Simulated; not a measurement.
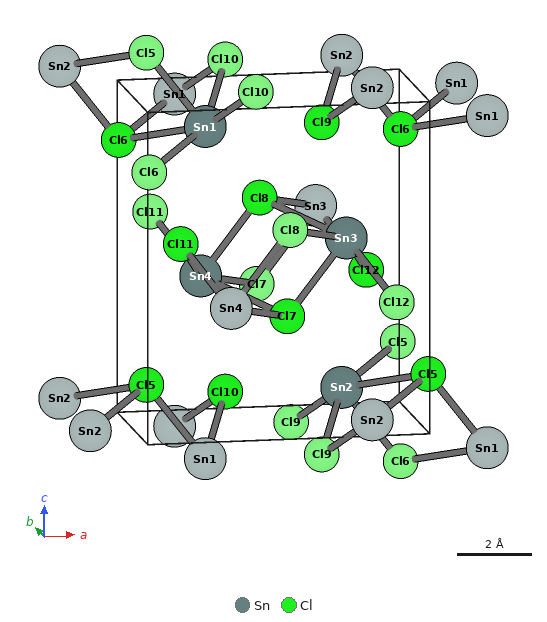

**Figure 1.** The input geometry (ball-and-stick view of the cell of the calculation, seen slightly off an axis; neighbours outside the cell are drawn fainter; atoms are numbered from 1 in the order of the input). An atom can appear more than once, as a periodic image.

## SnCl$_{2}$: geometry relaxation (part 1 of 3)

The run: geometry relaxation of SnCl$_{2}$ (12 atoms in the cell). Method and program: DFT LDA, scalar-relativistic, plane waves, PAW, no spin polarisation.

The structure derives from an entry of the Crystallography Open Database. Figures and captions count atoms from 1; the log counts them from 0 in places.

## Input file
```yaml
crystal:
  lattice:
    - [7.793, 0.0, 0.0]
    - [0.0, 4.43, 0.0]
    - [0.0, 0.0, 9.207]
  atoms:
    - { symbol: Sn, position: [0.231, 0.25, 0.926] }
    - { symbol: Sn, position: [0.769, 0.75, 0.074] }
    - { symbol: Sn, position: [0.731, 0.25, 0.574] }
    - { symbol: Sn, position: [0.269, 0.75, 0.426] }
    - { symbol: Cl, position: [0.022, 0.25, 0.155] }
    - { symbol: Cl, position: [0.978, 0.75, 0.845] }
    - { symbol: Cl, position: [0.522, 0.25, 0.345] }
    - { symbol: Cl, position: [0.478, 0.75, 0.655] }
    - { symbol: Cl, position: [0.644, 0.25, 0.925] }
    - { symbol: Cl, position: [0.356, 0.75, 0.075] }
    - { symbol: Cl, position: [0.144, 0.25, 0.575] }
    - { symbol: Cl, position: [0.856, 0.75, 0.425] }
basis:
  ecutwfc: 420
kpoints:
  mp_grid: { grid: [4, 6, 4] }
hamiltonian:
  xc: lda
scf:
  occupations: { method: gaussian, width: 0.02 }
output:
  forces: true
  stress: true
  eigenvalues: true
  write_density: true
  write_potential: true
  elf: true
  volumetric_format: npy
relax:
  adjacent_minimum: "off"
  f_tol: 0.005
  max_steps: 80
  cell: { stress_tol: 0.05 }
```

Machine: 8 threads of AMD EPYC (Zen 3), 189 GiB of memory available, shared host.

Run as:
```bash
dft run input.yaml --threads 8 --pin off --max-ram 22528MiB --backend cpu --events-out ev --progress --plain --runs-dir out
```

## What the program printed
```
Engine: dft, x86_64-unknown-linux-gnu
Pseudopotentials: kind: paw
Pseudopotential: Sn, paw, valence charge 14, recommended cutoff 420 eV (normal), Sn.paw
Pseudopotential: Cl, paw, valence charge 7, recommended cutoff 420 eV (normal), Cl.paw
Functional definition: SPW92
  exchange = slater_x
  correlation = pw_c
Crystal: 12 atoms, lattice volume = 317.853 Å³
Basis set: ecut = 420 eV, 6195 PW (Γ)
Bands: 68, of which v1, the nominal top of the filled ones, is band 56 counted from 1 (55 counted from 0)
Symmetry: 8 space group operations
Space group: Pnma (ITA 62), of the structure as read, at distance tolerance 6.8e-5 Å
k-points: 36 of 96
Non-local potential: Sn, projectors of the file, l = 0: 2, l = 1: 2, l = 2: 2, l = 3: 2
Non-local potential: Cl, projectors of the file, l = 0: 2, l = 1: 2, l = 2: 2
PAW form: soft (Blöchl's): semilocal exchange-correlation on the pseudo side does not see the compensation charge
PAW frozen core: Sn, regenerated for the run's functional, and the local potential with it (the file was generated under x = pbe(κ = 0.804, μ = 0.2195149727645171), c = pbe(β = 0.06672455060314922))
PAW frozen core: Cl, regenerated for the run's functional, and the local potential with it (the file was generated under x = pbe(κ = 0.804, μ = 0.2195149727645171), c = pbe(β = 0.06672455060314922))
PAW one-centre angular grid: Sn, 590 points (default); XC on 64 Gauss nodes
PAW one-centre angular grid: Cl, 110 points (default); XC on 64 Gauss nodes
Initial density: superposition of atomic densities (neutral atoms: chi_scale 0, normalization atom), corrected by the library's trained network
Initial wavefunctions: pseudopotential atomic-orbital guess
Functional: x = slater, c = lda
SCF iter   1: F=—  HF=-31882.341095 eV  |F-HF|=—  |Δ(HF+E_count)|=         —  Δρ=7.11e-3  dr2=2.01e-1  ethr=1.77e-3  ⟨swp⟩=7.9  Hψ=10385  notcnv=0
preconditioner: auto → Resta (q_TF=auto, 2.293 Å⁻¹)  ε∞=3.3  [insulator: Δε(μ)=2.796 eV  Ē_g=14.641 eV  σ=0.020 eV  W_gap=1.00  n_scr=72 (ndim 8)  ℏωp=22.0 eV  f_vac=0.011  D(μ)=0.00/eV (n_scr^D=0)  ε∞_Penn≈3.3]
SCF iter   2: F=—  HF=-31882.278198 eV  |F-HF|=—  |Δ(HF+E_count)|=   6.29e-2  Δρ=3.16e-3  dr2=2.26e-2  ethr=1.80e-4  ⟨swp⟩=3.0  Hψ=4119  notcnv=0  defer=222
SCF iter   3: F=—  HF=-31882.270833 eV  |F-HF|=—  |Δ(HF+E_count)|=   7.36e-3  Δρ=8.32e-4  dr2=1.69e-3  ethr=2.02e-5  ⟨swp⟩=2.0  Hψ=4452  notcnv=0  defer=222
SCF iter   4: F=—  HF=-31882.270422 eV  |F-HF|=—  |Δ(HF+E_count)|=   4.11e-4  Δρ=1.68e-4  dr2=7.49e-5  ethr=1.51e-6  ⟨swp⟩=2.0  Hψ=3150  notcnv=0  defer=222
SCF iter   5: F=—  HF=-31882.270574 eV  |F-HF|=—  |Δ(HF+E_count)|=   1.52e-4  Δρ=4.25e-5  dr2=5.72e-6  ethr=6.69e-8  ⟨swp⟩=2.5  Hψ=4259  notcnv=0  defer=222
SCF iter   6: F=—  HF=-31882.270576 eV  |F-HF|=—  |Δ(HF+E_count)|=   2.33e-6  Δρ=8.34e-6  dr2=3.37e-7  ethr=5.11e-9  ⟨swp⟩=2.0  Hψ=3149  notcnv=0  defer=222
SCF iter   7: F=-31882.270576 eV  HF=-31882.270576 eV  |F-HF|=2.30e-8  |Δ(HF+E_count)|=   1.80e-8  Δρ=2.92e-6  dr2=4.43e-8  ethr=8.93e-11  ⟨swp⟩=14.6  Hψ=19293  notcnv=0
SCF 1 converged in 7 iterations: F = -31882.270576 eV  dr2 = 4.43e-8
  greatest PAW one-centre occupation: 0.994 electrons in one spin orbital (limit 2), on the Sn atom at site 3 (counted from 0), in its partial waves of l = 2
relax step   1: F+E_penalty+E_count = -31882.27057645 eV  Δ(F+E_penalty+E_count) = +0.000e0 eV  max|allowed force component| = 2.013e-1 eV/Å  Δτ_max = 0.0000 Å  P = -3.124 GPa  Ω = 317.853 Å³  (7 SCF iters, dr2 threshold 1.00e-7 eV, accepted)
Crystal: 12 atoms, lattice volume = 283.683 Å³
Basis set: ecut = 420 eV, 5551 PW (Γ)
Initial density: handed on by an earlier stage of this run
Initial wavefunctions: those handed on with the density
iter 1 solved again at ethr=1.37e-4 eV; its pass at ethr=3.10e-3 eV (dr2=1.53e-1 eV) is discarded
SCF iter   1: F=—  HF=-31882.585822 eV  |F-HF|=—  |Δ(HF+E_count)|=         —  Δρ=4.71e-3  dr2=1.48e-1  ethr=1.37e-4  ⟨swp⟩=2.2  Hψ=11528  notcnv=0
preconditioner: auto → Resta (q_TF=auto, 2.337 Å⁻¹)  ε∞=3.4  [insulator: Δε(μ)=2.817 eV  Ē_g=15.138 eV  σ=0.020 eV  W_gap=1.00  n_scr=64 (ndim 8)  ℏωp=23.3 eV  f_vac=0.000  D(μ)=0.00/eV (n_scr^D=0)  ε∞_Penn≈3.4]
SCF iter   2: F=—  HF=-31882.538883 eV  |F-HF|=—  |Δ(HF+E_count)|=   4.69e-2  Δρ=2.50e-3  dr2=3.21e-2  ethr=1.32e-4  ⟨swp⟩=3.7  Hψ=4061  notcnv=0
SCF iter   3: F=—  HF=-31882.525225 eV  |F-HF|=—  |Δ(HF+E_count)|=   1.37e-2  Δρ=5.65e-4  dr2=2.06e-3  ethr=2.86e-5  ⟨swp⟩=3.1  Hψ=4257  notcnv=0
SCF iter   4: F=—  HF=-31882.524485 eV  |F-HF|=—  |Δ(HF+E_count)|=   7.40e-4  Δρ=1.47e-4  dr2=4.97e-5  ethr=1.84e-6  ⟨swp⟩=2.1  Hψ=3540  notcnv=0
SCF iter   5: F=—  HF=-31882.524647 eV  |F-HF|=—  |Δ(HF+E_count)|=   1.63e-4  Δρ=3.31e-5  dr2=4.08e-6  ethr=4.43e-8  ⟨swp⟩=2.1  Hψ=4467  notcnv=0
SCF iter   6: F=-31882.524647 eV  HF=-31882.524648 eV  |F-HF|=1.23e-7  |Δ(HF+E_count)|=   2.21e-7  Δρ=8.80e-6  dr2=2.96e-7  ethr=1.07e-9  ⟨swp⟩=12.0  Hψ=19343  notcnv=0
SCF 2 converged in 6 iterations: F = -31882.524647 eV  dr2 = 2.96e-7
  Residual-converged pass: ⟨swp⟩=1.0  Hψ=2593  notcnv=0  max |occ|·‖R‖ = 7.0e-9 eV (tolerance 1.0e-8 eV)  dr2=2.96e-7  dr2_onsite=2.95e-8  max |Δocc| = 0.0e0
  greatest PAW one-centre occupation: 0.994 electrons in one spin orbital (limit 2), on the Sn atom at site 1 (counted from 0), in its partial waves of l = 2
relax step   2: F+E_penalty+E_count = -31882.52464749 eV  Δ(F+E_penalty+E_count) = -2.541e-1 eV  max|allowed force component| = 2.365e-1 eV/Å  Δτ_max = 0.0587 Å  P = +1.174 GPa  Ω = 283.683 Å³  energy of the carried Pulay correction = +3.527e-3 eV  (6 SCF iters, dr2 threshold 1.20e-6 eV, accepted)
Crystal: 12 atoms, lattice volume = 290.672 Å³
Basis set: ecut = 420 eV, 5703 PW (Γ)
iter 1 solved again at ethr=3.27e-5 eV; its pass at ethr=3.10e-3 eV (dr2=3.66e-2 eV) is discarded
SCF iter   1: F=—  HF=-31882.569381 eV  |F-HF|=—  |Δ(HF+E_count)|=         —  Δρ=3.02e-3  dr2=3.65e-2  ethr=3.27e-5  ⟨swp⟩=3.1  Hψ=11329  notcnv=0
preconditioner: auto → Resta (q_TF=auto, 2.327 Å⁻¹)  ε∞=3.4  [insulator: Δε(μ)=2.899 eV  Ē_g=14.993 eV  σ=0.020 eV  W_gap=1.00  n_scr=72 (ndim 8)  ℏωp=23.0 eV  f_vac=0.001  D(μ)=0.00/eV (n_scr^D=0)  ε∞_Penn≈3.4]
SCF iter   2: F=—  HF=-31882.558745 eV  |F-HF|=—  |Δ(HF+E_count)|=   1.06e-2  Δρ=1.37e-3  dr2=4.82e-3  ethr=3.26e-5  ⟨swp⟩=3.9  Hψ=5204  notcnv=0
SCF iter   3: F=—  HF=-31882.557057 eV  |F-HF|=—  |Δ(HF+E_count)|=   1.69e-3  Δρ=3.78e-4  dr2=4.15e-4  ethr=4.31e-6  ⟨swp⟩=2.6  Hψ=3876  notcnv=0
SCF iter   4: F=—  HF=-31882.557079 eV  |F-HF|=—  |Δ(HF+E_count)|=   2.22e-5  Δρ=6.14e-5  dr2=1.89e-5  ethr=3.71e-7  ⟨swp⟩=2.0  Hψ=3456  notcnv=0
SCF iter   5: F=—  HF=-31882.557077 eV  |F-HF|=—  |Δ(HF+E_count)|=   2.21e-6  Δρ=2.28e-5  dr2=1.90e-6  ethr=1.69e-8  ⟨swp⟩=2.9  Hψ=4441  notcnv=0
SCF iter   6: F=-31882.557077 eV  HF=-31882.557077 eV  |F-HF|=2.01e-8  |Δ(HF+E_count)|=   3.13e-8  Δρ=6.30e-6  dr2=1.15e-7  ethr=1.07e-9  ⟨swp⟩=11.2  Hψ=18909  notcnv=0
SCF 3 converged in 6 iterations: F = -31882.557077 eV  dr2 = 1.15e-7
relax step   3: F+E_penalty+E_count = -31882.55707698 eV  Δ(F+E_penalty+E_count) = -3.243e-2 eV  max|allowed force component| = 9.901e-2 eV/Å  Δτ_max = 0.0508 Å  P = -0.017 GPa  Ω = 290.672 Å³  energy of the carried Pulay correction = +2.773e-3 eV  (6 SCF iters, dr2 threshold 1.20e-6 eV, accepted)
Crystal: 12 atoms, lattice volume = 285.825 Å³
Basis set: ecut = 420 eV, 5573 PW (Γ)
iter 1 solved again at ethr=2.09e-5 eV; its pass at ethr=3.10e-3 eV (dr2=2.34e-2 eV) is discarded
SCF iter   1: F=—  HF=-31882.571008 eV  |F-HF|=—  |Δ(HF+E_count)|=         —  Δρ=3.05e-3  dr2=2.43e-2  ethr=2.09e-5  ⟨swp⟩=3.1  Hψ=12301  notcnv=0
preconditioner: auto → Resta (q_TF=auto, 2.334 Å⁻¹)  ε∞=3.4  [insulator: Δε(μ)=2.935 eV  Ē_g=15.003 eV  σ=0.020 eV  W_gap=1.00  n_scr=64 (ndim 8)  ℏωp=23.2 eV  f_vac=0.000  D(μ)=0.00/eV (n_scr^D=0)  ε∞_Penn≈3.4]
SCF iter   2: F=—  HF=-31882.564341 eV  |F-HF|=—  |Δ(HF+E_count)|=   6.67e-3  Δρ=1.38e-3  dr2=3.35e-3  ethr=2.09e-5  ⟨swp⟩=4.0  Hψ=5228  notcnv=0
SCF iter   3: F=—  HF=-31882.563447 eV  |F-HF|=—  |Δ(HF+E_count)|=   8.94e-4  Δρ=3.54e-4  dr2=2.96e-4  ethr=2.99e-6  ⟨swp⟩=2.0  Hψ=4465  notcnv=0
SCF iter   4: F=—  HF=-31882.563573 eV  |F-HF|=—  |Δ(HF+E_count)|=   1.26e-4  Δρ=6.89e-5  dr2=2.11e-5  ethr=2.64e-7  ⟨swp⟩=2.0  Hψ=3928  notcnv=0
SCF iter   5: F=—  HF=-31882.563572 eV  |F-HF|=—  |Δ(HF+E_count)|=   1.13e-6  Δρ=2.21e-5  dr2=2.17e-6  ethr=1.89e-8  ⟨swp⟩=3.0  Hψ=4511  notcnv=0
SCF iter   6: F=-31882.563572 eV  HF=-31882.563572 eV  |F-HF|=3.37e-8  |Δ(HF+E_count)|=   2.37e-7  Δρ=6.42e-6  dr2=1.39e-7  ethr=5.47e-10  ⟨swp⟩=11.0  Hψ=18902  notcnv=0
SCF 4 converged in 6 iterations: F = -31882.563572 eV  dr2 = 1.39e-7
relax step   4: F+E_penalty+E_count = -31882.56357173 eV  Δ(F+E_penalty+E_count) = -6.495e-3 eV  max|allowed force component| = 5.498e-2 eV/Å  Δτ_max = 0.0650 Å  P = +0.099 GPa  Ω = 285.825 Å³  energy of the carried Pulay correction = +3.294e-3 eV  (6 SCF iters, dr2 threshold 6.13e-7 eV, accepted)
Crystal: 12 atoms, lattice volume = 285.666 Å³
Basis set: ecut = 420 eV, 5579 PW (Γ)
iter 1 solved again at ethr=6.28e-6 eV; its pass at ethr=3.10e-3 eV (dr2=7.04e-3 eV) is discarded
SCF iter   1: F=—  HF=-31882.571820 eV  |F-HF|=—  |Δ(HF+E_count)|=         —  Δρ=1.45e-3  dr2=7.07e-3  ethr=6.28e-6  ⟨swp⟩=2.9  Hψ=12685  notcnv=0
preconditioner: auto → Resta (q_TF=auto, 2.334 Å⁻¹)  ε∞=3.4  [insulator: Δε(μ)=2.908 eV  Ē_g=14.995 eV  σ=0.020 eV  W_gap=1.00  n_scr=64 (ndim 8)  ℏωp=23.3 eV  f_vac=0.000  D(μ)=0.00/eV (n_scr^D=0)  ε∞_Penn≈3.4]
SCF iter   2: F=—  HF=-31882.569811 eV  |F-HF|=—  |Δ(HF+E_count)|=   2.01e-3  Δρ=6.83e-4  dr2=1.24e-3  ethr=6.28e-6  ⟨swp⟩=2.9  Hψ=4662  notcnv=0
SCF iter   3: F=—  HF=-31882.569448 eV  |F-HF|=—  |Δ(HF+E_count)|=   3.63e-4  Δρ=1.85e-4  dr2=1.30e-4  ethr=1.10e-6  ⟨swp⟩=2.0  Hψ=4450  notcnv=0
SCF iter   4: F=—  HF=-31882.569577 eV  |F-HF|=—  |Δ(HF+E_count)|=   1.29e-4  Δρ=4.07e-5  dr2=5.55e-6  ethr=1.16e-7  ⟨swp⟩=2.7  Hψ=3616  notcnv=0
SCF iter   5: F=—  HF=-31882.569577 eV  |F-HF|=—  |Δ(HF+E_count)|=   2.20e-7  Δρ=1.28e-5  dr2=5.76e-7  ethr=4.96e-9  ⟨swp⟩=2.0  Hψ=4249  notcnv=0
SCF iter   6: F=-31882.569577 eV  HF=-31882.569577 eV  |F-HF|=9.04e-9  |Δ(HF+E_count)|=   4.35e-8  Δρ=3.10e-6  dr2=3.91e-8  ethr=2.47e-10  ⟨swp⟩=11.0  Hψ=17921  notcnv=0
SCF 5 converged in 6 iterations: F = -31882.569577 eV  dr2 = 3.91e-8
relax step   5: F+E_penalty+E_count = -31882.56957711 eV  Δ(F+E_penalty+E_count) = -6.005e-3 eV  max|allowed force component| = 6.189e-2 eV/Å  Δτ_max = 0.0261 Å  P = -0.006 GPa  Ω = 285.666 Å³  energy of the carried Pulay correction = +3.311e-3 eV  (6 SCF iters, dr2 threshold 2.77e-7 eV, accepted)
Crystal: 12 atoms, lattice volume = 286.146 Å³
Basis set: ecut = 420 eV, 5583 PW (Γ)
iter 1 solved again at ethr=2.89e-6 eV; its pass at ethr=3.10e-3 eV (dr2=3.24e-3 eV) is discarded
SCF iter   1: F=—  HF=-31882.573708 eV  |F-HF|=—  |Δ(HF+E_count)|=         —  Δρ=1.01e-3  dr2=3.19e-3  ethr=2.89e-6  ⟨swp⟩=3.2  Hψ=11650  notcnv=0
preconditioner: auto → Resta (q_TF=auto, 2.333 Å⁻¹)  ε∞=3.4  [insulator: Δε(μ)=2.923 eV  Ē_g=14.998 eV  σ=0.020 eV  W_gap=1.00  n_scr=64 (ndim 8)  ℏωp=23.2 eV  f_vac=0.000  D(μ)=0.00/eV (n_scr^D=0)  ε∞_Penn≈3.4]
SCF iter   2: F=—  HF=-31882.572775 eV  |F-HF|=—  |Δ(HF+E_count)|=   9.33e-4  Δρ=4.11e-4  dr2=3.18e-4  ethr=2.84e-6  ⟨swp⟩=2.0  Hψ=4796  notcnv=0
SCF iter   3: F=—  HF=-31882.572679 eV  |F-HF|=—  |Δ(HF+E_count)|=   9.69e-5  Δρ=1.29e-4  dr2=3.14e-5  ethr=2.84e-7  ⟨swp⟩=2.0  Hψ=4464  notcnv=0
SCF iter   4: F=—  HF=-31882.572827 eV  |F-HF|=—  |Δ(HF+E_count)|=   1.49e-4  Δρ=1.77e-5  dr2=2.16e-6  ethr=2.80e-8  ⟨swp⟩=2.0  Hψ=4464  notcnv=0
SCF iter   5: F=-31882.572827 eV  HF=-31882.572827 eV  |F-HF|=6.25e-8  |Δ(HF+E_count)|=   3.22e-7  Δρ=7.42e-6  dr2=1.70e-7  ethr=2.14e-10  ⟨swp⟩=11.0  Hψ=18103  notcnv=0
SCF 6 converged in 5 iterations: F = -31882.572827 eV  dr2 = 1.70e-7
```

Cost: the LDA cell relaxation behind this (12 atoms in its input) took 2 min on 8 threads of AMD EPYC (Zen 3). The machine was shared with other jobs. The program was a development build.
